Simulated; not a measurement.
# MgNaH (singlet): one geometry, many settings at distance Na1–Mg2 = 4.878 Å

Aim: run MgNaH (singlet) at one geometry under a spread of methods and options, and see what each costs and gives.

Computed with an electronic-structure code, Gaussian basis. Level: the settings change from run to run.

40 further runs of the same task are left out: 23 for a known fault of the program, 13 that didn't finish, 4 set aside as unsound or not needed. Runs told in other sessions of the task aren't counted.

### Step 1. The geometry

The geometry derives from a PBE0/def2-TZVP stationary point (not a proven minimum). One bond is set to the value named and the two fragments are kept rigid.

3 atoms, charge 0, spin multiplicity 1.

Atoms are counted from 1 here; the program's logs count them from 0.

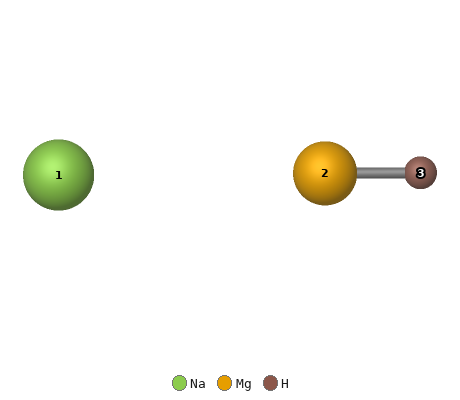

The structure; sodium green, magnesium amber, hydrogen brown; atoms are numbered from 1 in the order of the file.

### Step 2. MRCISD+Q(4,3)/def2-SVP

in.yaml reads:

```yaml
crystal:
  periodic: [false, false, false]
  atoms:
    - {symbol: Na, position_ang: [0.000000, 0.000000, 3.834467]}
    - {symbol: Mg, position_ang: [0.000000, 0.000000, -1.043533]}
    - {symbol: H, position_ang: [0.000000, 0.000000, -2.790933]}
basis:
  gaussian: {orbitals: def2-SVP}
hamiltonian: {pseudopotentials: {relativity: none}}
correlation: {method: fic_mrcisd_q, electrons: outside_noble_gas, active_space: {window: {electrons: 4, orbitals: 3}, states: [{multiplicity: 1, weights: [1, 1]}]}}
```

Started as:

```console
dft run in.yaml --threads 1 --pin off --events-out ev --progress --plain --max-ram 2393MiB
```

The program printed:

```text
Functional definition: HF
  name "HF"
  cite "Fock, Z. Phys. 61, 126 (1930) doi:10.1007/BF01340294"
  parent pbe
[...]
541 factors; integrals over basis functions are off by at most 1.7e-7 eV
[...]
mean field -9846.37117160 eV, -361.8474664463 hartree, gradient 1.8e-6 eV, S^2 0.000000; 0 other end points of the search recorded, 0 dependent functions left out; unrestricted orbitals would lower it
reference -9846.37117160 eV, -361.8474664463 hartree; 12, 12 occupied and 26, 26 virtual orbitals, 541 factors
state -9846.80743583 eV, -361.8634988608 hartree
state -9845.18408305 eV, -361.8038417467 hartree
contracted CI cycle   1: correlation 0.00000000 eV, 0.0000000000 hartree, residual 6.81e0 eV
contracted CI cycle   2: correlation -1.21153637 eV, -0.0445231406 hartree, residual 1.59e0 eV
contracted CI cycle   3: correlation -1.29453206 eV, -0.0475731756 hartree, residual 4.52e-1 eV
contracted CI cycle   4: correlation -1.30428111 eV, -0.0479314467 hartree, residual 1.94e-1 eV
contracted CI cycle   5: correlation -1.30555916 eV, -0.0479784143 hartree, residual 6.16e-2 eV
contracted CI cycle   6: correlation -1.30569533 eV, -0.0479834183 hartree, residual 2.27e-2 eV
contracted CI cycle   7: correlation -1.30571371 eV, -0.0479840939 hartree, residual 7.75e-3 eV
contracted CI cycle   8: correlation -1.30571571 eV, -0.0479841672 hartree, residual 2.18e-3 eV
contracted CI cycle   9: correlation -1.30571587 eV, -0.0479841733 hartree, residual 7.36e-4 eV
state -9846.80743583 eV, -361.8634988608 hartree; corrected -9848.21546177 eV, -361.9152428599 hartree
contracted CI cycle   1: correlation 0.00000000 eV, 0.0000000000 hartree, residual 7.30e0 eV
contracted CI cycle   2: correlation -1.45403120 eV, -0.0534346611 hartree, residual 1.63e0 eV
contracted CI cycle   3: correlation -1.56473500 eV, -0.0575029505 hartree, residual 5.39e-1 eV
contracted CI cycle   4: correlation -1.57842408 eV, -0.0580060150 hartree, residual 2.33e-1 eV
contracted CI cycle   5: correlation -1.58078045 eV, -0.0580926100 hartree, residual 8.23e-2 eV
contracted CI cycle   6: correlation -1.58112193 eV, -0.0581051593 hartree, residual 3.76e-2 eV
contracted CI cycle   7: correlation -1.58117799 eV, -0.0581072193 hartree, residual 1.54e-2 eV
contracted CI cycle   8: correlation -1.58119067 eV, -0.0581076853 hartree, residual 6.99e-3 eV
contracted CI cycle   9: correlation -1.58119270 eV, -0.0581077600 hartree, residual 3.01e-3 eV
contracted CI cycle  10: correlation -1.58119305 eV, -0.0581077728 hartree, residual 9.87e-4 eV
contracted CI cycle  11: correlation -1.58119309 eV, -0.0581077743 hartree, residual 3.79e-4 eV
contracted CI cycle  12: correlation -1.58119310 eV, -0.0581077745 hartree, residual 1.33e-4 eV
state -9845.18408305 eV, -361.8038417467 hartree; corrected -9846.91785958 eV, -361.8675568587 hartree
Total energy: -9847.56666067 eV, -361.8913998593 hartree
```

Run time: 0.72 s. Hardware: 1 thread of Arm Neoverse N1, shared host.

From the report: 9 determinants; active occupations (of the averaged states) 2.00, 1.50, 0.50.

### Step 3. BCCD/6-31++G**

in.yaml reads:

```yaml
crystal:
  periodic: [false, false, false]
  atoms:
    - {symbol: Na, position_ang: [0.000000, 0.000000, 3.834467]}
    - {symbol: Mg, position_ang: [0.000000, 0.000000, -1.043533]}
    - {symbol: H, position_ang: [0.000000, 0.000000, -2.790933]}
basis:
  gaussian: {orbitals: "6-31++G**"}
magnetization: {spin_polarized: false}
hamiltonian: {xc: {name: PBE0}, pseudopotentials: {relativity: scalar}}
correlation: {method: bccd, electrons: outside_noble_gas}
```

Same command.

The program printed, shortened:

```text
Functional definition: PBE0
  name "PBE0"
  cite "Adamo & Barone, J. Chem. Phys. 110, 6158 (1999) doi:10.1063/1.478522"
  cite "Perdew, Burke & Ernzerhof, Phys. Rev. Lett. 77, 3865 (1996) doi:10.1103/PhysRevLett.77.3865"
  parent pbe
[...]
422 factors; integrals over basis functions are off by at most 7.6e-4 eV
[...]
mean field -9881.59367311 eV, -363.1418695019 hartree, gradient 1.7e-6 eV, S^2 0.000000; 0 other end points of the search recorded, 0 dependent functions left out; unrestricted orbitals would lower it
10 core orbitals not correlated: weight in the atoms' cores, before any rotation towards them, 1.000 or more for the frozen orbitals, at most 0.000 for the correlated occupied ones
reference -9861.96852208 eV, -362.4206585042 hartree; 2, 2 occupied and 40, 40 virtual orbitals, 422 factors
second order -1.34247692 eV of doubles, -0.08664772 eV of singles
cycle   1  -1.65020972 eV  change   -2.2e-1 eV  update   9.3e-2
[...]
cycle  14  -1.90359131 eV  change   -1.4e-6 eV  update   2.6e-6
Total energy: -9863.87211339 eV, -362.4906141944 hartree
Relativity: scalar
```

Run time: 3.2 s. Hardware: 1 thread of Arm Neoverse N1, shared host.

From the report: correlation -1.9036 eV; largest double amplitude 0.31.

### Step 4. BCCD/def2-mTZVP

in.yaml reads:

```yaml
crystal:
  periodic: [false, false, false]
  atoms:
    - {symbol: Na, position_ang: [0.000000, 0.000000, 3.834467]}
    - {symbol: Mg, position_ang: [0.000000, 0.000000, -1.043533]}
    - {symbol: H, position_ang: [0.000000, 0.000000, -2.790933]}
basis:
  gaussian: {orbitals: def2-mTZVP}
magnetization: {spin_polarized: true, initial_magnetization: 0}
hamiltonian: {xc: {name: PBE0}}
correlation: {method: bccd, electrons: outside_noble_gas}
scf: {lower_state_search: off}
```

The command is unchanged.

The program printed, shortened:

```text
Functional definition: PBE0
  name "PBE0"
  cite "Adamo & Barone, J. Chem. Phys. 110, 6158 (1999) doi:10.1063/1.478522"
  cite "Perdew, Burke & Ernzerhof, Phys. Rev. Lett. 77, 3865 (1996) doi:10.1103/PhysRevLett.77.3865"
  parent pbe
[...]
343 factors; integrals over basis functions are off by at most 2.2e-4 eV
[...]
mean field -9869.09291902 eV, -362.6824752625 hartree, gradient 1.9e-7 eV, S^2 0.000000; 0 other end points of the search recorded, 0 dependent functions left out
10 core orbitals not correlated: weight in the atoms' cores, before any rotation towards them, 1.000 or more for the frozen orbitals, at most 0.000 for the correlated occupied ones
reference -9849.28794837 eV, -361.9546560155 hartree; 2, 2 occupied and 19, 19 virtual orbitals, 343 factors
second order -1.00335202 eV of doubles, -0.10722957 eV of singles
cycle   1  -1.32819574 eV  change   -2.3e-1 eV  update   1.1e-1
[...]
cycle  15  -1.63805434 eV  change   -6.8e-7 eV  update   6.9e-7
WARN: these amplitudes may be one of several solutions (largest doubles amplitude 0.40, level shift 0.05 eV)
Total energy: -9850.92600271 eV, -362.0148534022 hartree
Checks for a lower state left out: stability, starts, cluster_reference, orbital_swaps, neighbouring_geometries, increment
```

Wall time 1.7 s (1 thread of Arm Neoverse N1, shared host).

From the report: ⟨S²⟩ of the determinant 0.000 (pure singlet: 0.00); correlation -1.6381 eV; largest double amplitude 0.40. The report flags that the cluster equations may have other roots.

### Step 5. FCI/def2-SVP

in.yaml reads:

```yaml
crystal:
  periodic: [false, false, false]
  atoms:
    - {symbol: Na, position_ang: [0.000000, 0.000000, 3.834467]}
    - {symbol: Mg, position_ang: [0.000000, 0.000000, -1.043533]}
    - {symbol: H, position_ang: [0.000000, 0.000000, -2.790933]}
basis:
  gaussian: {orbitals: def2-SVP, fitting: {mean_field: def2-universal-jkfit}}
correlation: {method: fci, electrons: outside_noble_gas}
output: {forces: true}
```

Same command.

The program printed, shortened:

```text
Functional definition: HF
  name "HF"
  cite "Fock, Z. Phys. 61, 126 (1930) doi:10.1007/BF01340294"
  parent pbe
[...]
242 factors; integrals over basis functions are off by at most 5.3e-1 eV
[...]
mean field -9846.37217705 eV, -361.8475033956 hartree, gradient 1.3e-6 eV, S^2 0.000000; 0 other end points of the search recorded, 0 dependent functions left out; unrestricted orbitals would lower it
[...]
10 core orbitals not correlated: weight in the atoms' cores, before any rotation towards them, 1.000 or more for the frozen orbitals, at most 0.000 for the correlated occupied ones
reference -9846.37217705 eV, -361.8475033956 hartree; 2, 2 occupied and 26, 26 virtual orbitals, 242 factors
state -9848.23277015 eV, -361.9158789310 hartree
[...]
Total energy: -9848.23277015 eV, -361.9158789310 hartree
Atom 0 at     0.000000     0.000000     3.834467 Å, force     0.000000     0.000000    -0.415042 eV/Å
Atom 1 at     0.000000     0.000000    -1.043533 Å, force    -0.000000    -0.000000     0.368651 eV/Å
Atom 2 at     0.000000     0.000000    -2.790933 Å, force     0.000000     0.000000     0.046391 eV/Å
Dipole moment:    -0.000000     0.000000     1.020319 e Å
```

It took 1.6 s on 1 thread of Arm Neoverse N1, shared host.

From the report: 37,412 determinants, symmetry A1.

### Step 6. CASCI(2,3)/6-31G*

Changes to in.yaml since step 5:

```diff
@@ -7,4 +7,4 @@
 basis:
-  gaussian: {orbitals: def2-SVP, fitting: {mean_field: def2-universal-jkfit}}
-correlation: {method: fci, electrons: outside_noble_gas}
+  gaussian: {orbitals: "6-31G*"}
+correlation: {active_space: {window: {electrons: 2, orbitals: 3}, fixed_orbitals: true}}
 output: {forces: true}
```

The command is unchanged.

The program printed, shortened:

```text
Functional definition: HF
  name "HF"
  cite "Fock, Z. Phys. 61, 126 (1930) doi:10.1007/BF01340294"
  parent pbe
[...]
328 factors; integrals over basis functions are off by at most 2.6e-4 eV
[...]
mean field -9849.25251630 eV, -361.9533539109 hartree, gradient 2.8e-6 eV, S^2 0.000000; 0 other end points of the search recorded, 0 dependent functions left out
reference -9849.25251630 eV, -361.9533539109 hartree; 12, 12 occupied and 28, 28 virtual orbitals, 328 factors
state -9849.56177776 eV, -361.9647190601 hartree
[...]
WARN: the results are in doubt because the space or a class takes a part of the degenerate orbitals at 0.7439 eV
Total energy: -9849.56177776 eV, -361.9647190601 hartree
Atom 0 at     0.000000     0.000000     3.834467 Å, force     0.000000    -0.000000    -0.366641 eV/Å
Atom 1 at     0.000000     0.000000    -1.043533 Å, force     0.000000    -0.000000     0.323011 eV/Å
Atom 2 at     0.000000     0.000000    -2.790933 Å, force     0.000000     0.000000     0.043629 eV/Å
Dipole moment:    -0.000000     0.000000     0.886610 e Å
In doubt: the space or a class takes a part of the degenerate orbitals at 0.7439 eV
```

Wall time 0.51 s (1 thread of Arm Neoverse N1, shared host).

From the report: 5 determinants; active occupations 1.82, 0.17, 0.00. The program marks this result as in doubt; its last lines say why.

### Step 7. CCSD on UHF/6-31++G**

Changes to in.yaml since step 6:

```diff
@@ -7,4 +7,5 @@
 basis:
-  gaussian: {orbitals: "6-31G*"}
-correlation: {active_space: {window: {electrons: 2, orbitals: 3}, fixed_orbitals: true}}
+  gaussian: {orbitals: "6-31++G**", point_charges: [{charge: -1.00, position_ang: [4.064, 0.658, 0.935]}]}
+magnetization: {spin_polarized: true, initial_magnetization: 0}
+correlation: {method: ccsd, electrons: outside_noble_gas}
 output: {forces: true}
```

Launched as before.

The program printed, shortened:

```text
Functional definition: HF
  name "HF"
  cite "Fock, Z. Phys. 61, 126 (1930) doi:10.1007/BF01340294"
  parent pbe
[...]
422 factors; integrals over basis functions are off by at most 7.6e-4 eV
[...]
mean field -9850.47503434 eV, -361.9982806201 hartree, gradient 6.0e-6 eV, S^2 0.960109; 8 other end points of the search recorded, 0 dependent functions left out
determinant -9850.47503434 eV, -361.9982806201 hartree, with singles and doubles -9851.41318161 eV, -362.0327568964 hartree
determinant -9848.76600699 eV, -361.9354750234 hartree, with singles and doubles -9849.83628390 eV, -361.9748069746 hartree
determinant -9848.64772083 eV, -361.9311280874 hartree, with singles and doubles -9849.58293829 eV, -361.9654966952 hartree
determinant -9848.54061385 eV, -361.9271919783 hartree, with singles and doubles -9849.46332121 eV, -361.9611008484 hartree
[...]
determinant -9849.47843011 eV, -361.9616560904 hartree, with singles and doubles -9851.40805343 eV, -362.0325684393 hartree
10 core orbitals not correlated: weight in the atoms' cores, before any rotation towards them, 1.000 or more for the frozen orbitals, at most 0.000 for the correlated occupied ones
reference -9850.47503434 eV, -361.9982806201 hartree; 2, 2 occupied and 40, 40 virtual orbitals, 422 factors
second order -0.66557366 eV of doubles, -0.00000000 eV of singles
cycle   1  -0.94771758 eV  change   -5.9e-8 eV  update   3.9e-6
[...]
cycle   4  -0.94771729 eV  change    1.5e-7 eV  update   9.6e-7
[...]
Total energy: -9851.42275163 eV, -362.0331085881 hartree
Atom 0 at     0.000000     0.000000     3.834467 Å, force     0.098364     0.015926    -0.258916 eV/Å
Atom 1 at     0.000000     0.000000    -1.043533 Å, force     0.131512     0.021293     0.319487 eV/Å
Atom 2 at     0.000000     0.000000    -2.790933 Å, force     0.018408     0.002980    -0.049847 eV/Å
Dipole moment:     0.938459     0.151945     0.108217 e Å
```

Wall time 6.5 s (1 thread of Arm Neoverse N1, shared host).

From the report: ⟨S²⟩ of the determinant 0.960 (pure singlet: 0.00); correlation -0.9477 eV; T1 0.056; largest double amplitude 0.10. The determinant of CCSD (⟨S²⟩ 0.96) is far from a pure spin state, so its energy mixes those of several spin states; that is harmless only where they are near-degenerate.

### Step 8. CCSDT(Q) on UHF/STO-3G

in.yaml reads:

```yaml
crystal:
  periodic: [false, false, false]
  atoms:
    - {symbol: Na, position_ang: [0.000000, 0.000000, 3.834467]}
    - {symbol: Mg, position_ang: [0.000000, 0.000000, -1.043533]}
    - {symbol: H, position_ang: [0.000000, 0.000000, -2.790933]}
basis:
  gaussian: {orbitals: STO-3G}
magnetization: {spin_polarized: true, initial_magnetization: 0}
correlation: {method: ccsdt_q, electrons: valence}
```

Same command.

The program printed, shortened:

```text
Functional definition: HF
  name "HF"
  cite "Fock, Z. Phys. 61, 126 (1930) doi:10.1007/BF01340294"
  parent pbe
[...]
274 factors; integrals over basis functions are off by at most 1.1e-7 eV
[...]
mean field -9720.78114200 eV, -357.2321179863 hartree, gradient 8.3e-7 eV, S^2 1.013503; 5 other end points of the search recorded, 0 dependent functions left out
determinant -9720.78114200 eV, -357.2321179863 hartree, with singles and doubles -9722.93373664 eV, -357.3112243802 hartree
determinant -9717.92977102 eV, -357.1273320356 hartree, with singles and doubles -9721.75715770 eV, -357.2679859018 hartree
2 core orbitals not correlated: weight in the atoms' cores, before any rotation towards them, 1.000 or more for the frozen orbitals, at most 0.000 for the correlated occupied ones
reference -9720.78114200 eV, -357.2321179863 hartree; 10, 10 occupied and 7, 7 virtual orbitals, 274 factors
second order -1.87875528 eV of doubles, -0.00000000 eV of singles
cycle   1  -1.99002206 eV  change   -1.1e-1 eV  update   5.2e-2
[...]
cycle  20  -2.23395407 eV  change   -3.9e-7 eV  update   2.1e-6
perturbative correction 0.00376814 eV, 0.0001384767 hartree
Total energy: -9723.01132793 eV, -357.3140758075 hartree
```

Run time: 12 s. Hardware: 1 thread of Arm Neoverse N1, shared host; peak memory 0.3 GiB.

From the report: ⟨S²⟩ of the determinant 1.014 (pure singlet: 0.00); correlation -2.2302 eV; T1 0.011; largest double amplitude 0.09. The determinant of CCSDT(Q) (⟨S²⟩ 1.01) is far from a pure spin state, so its energy mixes those of several spin states; high orders of coupled cluster remove much of that, low ones don't.

### Step 9. CISDT/pcseg-2

in.yaml reads:

```yaml
crystal:
  periodic: [false, false, false]
  atoms:
    - {symbol: Na, position_ang: [0.000000, 0.000000, 3.834467]}
    - {symbol: Mg, position_ang: [0.000000, 0.000000, -1.043533]}
    - {symbol: H, position_ang: [0.000000, 0.000000, -2.790933]}
basis:
  gaussian: {orbitals: pcseg-2}
correlation: {active_space: {ras: {orbitals: [2, 0, 40], electrons: 4, max_holes: 3, max_particles: 3}, fixed_orbitals: true}}
scf: {lower_state_search: off}
```

Launched as before.

The program printed:

```text
Functional definition: HF
  name "HF"
  cite "Fock, Z. Phys. 61, 126 (1930) doi:10.1007/BF01340294"
  parent pbe
  exchange = exact_x
  correlation = 0
these checks for a lower state are left out or cut short: stability, starts, cluster_reference, orbital_swaps, neighbouring_geometries, increment
405 factors; integrals over basis functions are off by at most 9.5e-4 eV
mean field evaluation 1: about -9848.9006 eV, gradient 7.9e0 eV
mean field evaluation 2: about -9848.9192 eV, gradient 7.9e0 eV
mean field evaluation 4: about -9849.7143 eV, gradient 8.0e-1 eV
mean field evaluation 8: about -9849.7245 eV, gradient 5.6e-4 eV
mean field -9849.72447193 eV, -361.9706979604 hartree, gradient 5.6e-6 eV, S^2 0.000000; 0 other end points of the search recorded, 0 dependent functions left out
reference -9849.72447193 eV, -361.9706979604 hartree; 12, 12 occupied and 40, 40 virtual orbitals, 405 factors
state -9851.52648201 eV, -362.0369206094 hartree
Total energy: -9851.52648201 eV, -362.0369206094 hartree
Checks for a lower state left out: stability, starts, cluster_reference, orbital_swaps, neighbouring_geometries, increment
```

Wall time 1.5 s (1 thread of Arm Neoverse N1, shared host).

From the report: 37,305 determinants.

### Step 10. CCSDT(Q)/cc-pVDZ

in.yaml reads:

```yaml
crystal:
  periodic: [false, false, false]
  atoms:
    - {symbol: Na, position_ang: [0.000000, 0.000000, 3.834467]}
    - {symbol: Mg, position_ang: [0.000000, 0.000000, -1.043533]}
    - {symbol: H, position_ang: [0.000000, 0.000000, -2.790933]}
basis:
  gaussian: {orbitals: cc-pVDZ}
magnetization: {spin_polarized: true, initial_magnetization: 0}
hamiltonian: {xc: {name: PBE0}, pseudopotentials: {relativity: none}}
correlation: {method: ccsdt_q, electrons: outside_noble_gas}
```

The command is unchanged.

The program printed, shortened:

```text
Functional definition: PBE0
  name "PBE0"
  cite "Adamo & Barone, J. Chem. Phys. 110, 6158 (1999) doi:10.1063/1.478522"
  cite "Perdew, Burke & Ernzerhof, Phys. Rev. Lett. 77, 3865 (1996) doi:10.1103/PhysRevLett.77.3865"
  parent pbe
[...]
727 factors; integrals over basis functions are off by at most 1.4e-7 eV
[...]
mean field -9869.46407796 eV, -362.6961151021 hartree, gradient 3.7e-6 eV, S^2 0.628881; 5 other end points of the search recorded, 0 dependent functions left out
10 core orbitals not correlated: weight in the atoms' cores, before any rotation towards them, 1.000 or more for the frozen orbitals, at most 0.000 for the correlated occupied ones
reference -9850.34419213 eV, -361.9934722578 hartree; 2, 2 occupied and 29, 29 virtual orbitals, 727 factors
second order -0.90636925 eV of doubles, -0.10380747 eV of singles
cycle   1  -1.20253921 eV  change   -1.9e-1 eV  update   5.1e-2
[...]
cycle  28  -1.43595585 eV  change    1.7e-8 eV  update   1.7e-7
perturbative correction -0.00389602 eV, -0.0001431760 hartree
Total energy: -9851.78404400 eV, -362.0463858379 hartree
```

It took 17 s on 1 thread of Arm Neoverse N1, shared host.

From the report: ⟨S²⟩ of the determinant 0.629 (pure singlet: 0.00); correlation -1.4399 eV; T1 0.126; largest double amplitude 0.39. The determinant of CCSDT(Q) (⟨S²⟩ 0.63) is far from a pure spin state, so its energy mixes those of several spin states; high orders of coupled cluster remove much of that, low ones don't. The orbitals are Kohn-Sham ones, so correlation energy and T1 don't compare with those on Hartree-Fock orbitals.

### Step 11. The runs in one table

 † marks a result that the program doubts.

| level | correlated | functions | energy (eV) | time |
| --- | --- | --- | --- | --- |
| MRCISD+Q(4,3)/def2-SVP (mean of several states) | outside noble gas | 38 | -9847.5667 | 0.72 s |
| BCCD/6-31++G** (on PBE0 orbitals, relativity set) | outside noble gas | 52 | -9863.8721 | 3.2 s |
| BCCD/def2-mTZVP (on PBE0 orbitals) † | outside noble gas | 31 | -9850.9260 | 1.7 s |
| FCI/def2-SVP | outside noble gas | 38 | -9848.2328 | 1.6 s |
| CASCI(2,3)/6-31G* † |  | 40 | -9849.5618 | 0.51 s |
| CCSD on UHF/6-31++G** (beside a point charge) | outside noble gas | 52 | -9851.4228 | 6.5 s |
| CCSDT(Q) on UHF/STO-3G | valence | 19 | -9723.0113 | 12 s |
| CISDT/pcseg-2 | outside noble gas | 52 | -9851.5265 | 1.5 s |
| CCSDT(Q)/cc-pVDZ (on PBE0 orbitals) | outside noble gas | 41 | -9851.7840 | 17 s |

### Step 12. What came out

```
quantity                                      value
    runs                                          9
quickest                CASCI(2,3)/6-31G* †, 0.51 s
 slowest  CCSDT(Q)/cc-pVDZ (on PBE0 orbitals), 17 s
```

What this shows: Total energies in different bases, with other cores or another treatment of relativity can't be set against each other. CCSDT(Q)/cc-pVDZ (on PBE0 orbitals) took 33 times as long as CASCI(2,3)/6-31G* †; the jobs differ in more than the method.
